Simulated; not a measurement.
# Os (P6_3/mmc, 2 atoms in the cell): mode 6 B1g against volume, fitted and tested on a withheld row

System: Os (P6_3/mmc, 2 atoms in the cell), 2 Os in the cell. From the study “Phonons of Os (P6_3/mmc, 2 atoms in the cell) against volume”.

Method: DFT LDA, scalar-relativistic, plane waves, PAW; PAW set soft_1. Settings shared by all rows: cutoff 420 eV. These are harmonic frequencies at zero temperature: anharmonic shifts, linewidths and thermal expansion are left out. Spin-orbit coupling is left out, which can matter for the heavy elements here. The PAW files were made for PBE; the program adapts parts of them to the functional of the run, but their partial waves stay those of PBE, an approximation that was not tested in this session. Only the zone centre was solved, so an instability at another wavevector cannot show here.

Each mode is tracked from rest by its pattern, and modes that stay within 0.3 cm⁻¹ of each other stand once; shape and atoms are relaxed in each cell where symmetry leaves them free; all runs use 18×18×12 k points and Methfessel-Paxton smearing of 0.2 eV.

Results; the value marked ? is withheld:

| volume (Å³/atom) | mode 6 B1g (cm⁻¹) |
| --- | --- |
| 12.328 | 293.11 |
| 12.602 | ? |
| 12.876 | 266.14 |
| 13.15 | 253.32 |
| 13.424 | 240.89 |
| 13.561 | 234.81 |
| 13.698 | 228.83 |
| 13.972 | 217.10 |
| 14.246 | 205.68 |
| 14.52 | 194.53 |

Fit the rows given and predict the mode 6 B1g at volume = 12.602 Å³/atom.

**Law.** A mode obeys ln ω = const − γ ln V where its Grüneisen parameter γ is constant; over this range γ drifts, so a cubic in u = ln(V/13.561) is fitted. In symbols, ln ω = c0 + c1 u + c2 u² + c3 u³, with mode 6 B1g in cm⁻¹.

**Fit.** Least squares on 9 rows gives c0 = 5.4589, c1 = -2.5431, c2 = -2.7556 and c3 = -4.9472.

| volume (Å³/atom) | ln ω | computed | fit | computed − fit |
| --- | --- | --- | --- | --- |
| 12.328 | 5.6805 | 293.11 | 293.115 | -0.005 |
| 12.876 | 5.5840 | 266.14 | 266.135 | 0.005 |
| 13.15 | 5.5347 | 253.32 | 253.332 | -0.012 |
| 13.424 | 5.4843 | 240.89 | 240.915 | -0.025 |
| 13.561 | 5.4588 | 234.81 | 234.839 | -0.029 |
| 13.698 | 5.4330 | 228.83 | 228.847 | -0.017 |
| 13.972 | 5.3804 | 217.10 | 217.105 | -0.005 |
| 14.246 | 5.3263 | 205.68 | 205.675 | 0.005 |
| 14.52 | 5.2706 | 194.53 | 194.550 | -0.020 |

At u = 0 the slope gives γ = −c1 = 2.54, and γ changes by −2 c2 = 5.51 per unit of ln V.

**Prediction.** At volume = 12.602 Å³/atom, the fit gives ln ω = 5.6325, so the law predicts 279.373 cm⁻¹. The computed value is 279.40 cm⁻¹, 0.027 above the prediction (under 0.1 % of it). The row lies between fitted rows, so this is an interpolation.

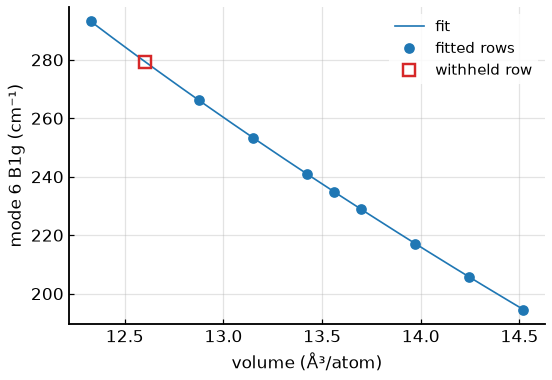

The rows, the fitted law and the withheld row.

Measured cost of this study's runs, whether or not they are used above (LDA, Os, 2 atoms, cutoff 420 eV), all on 4 threads of Arm Neoverse V1, shared host:

| run | k-mesh | runs | wall time |
| --- | --- | --- | --- |
| cell relaxation | 9×9×6 | 1 | 2.5 s |
| cell relaxation | 18×18×10 | 1 | 7.5 s |
| cell relaxation | 18×18×12 | 10 | 6.4 to 8.5 s each |
| DFPT phonons | 18×18×12 | 10 | 21 to 25 s each |

[Hosts, paths, dates, database ids (printed as entryN), source tags and the programs' standing remarks are cut or masked in the printed files.]
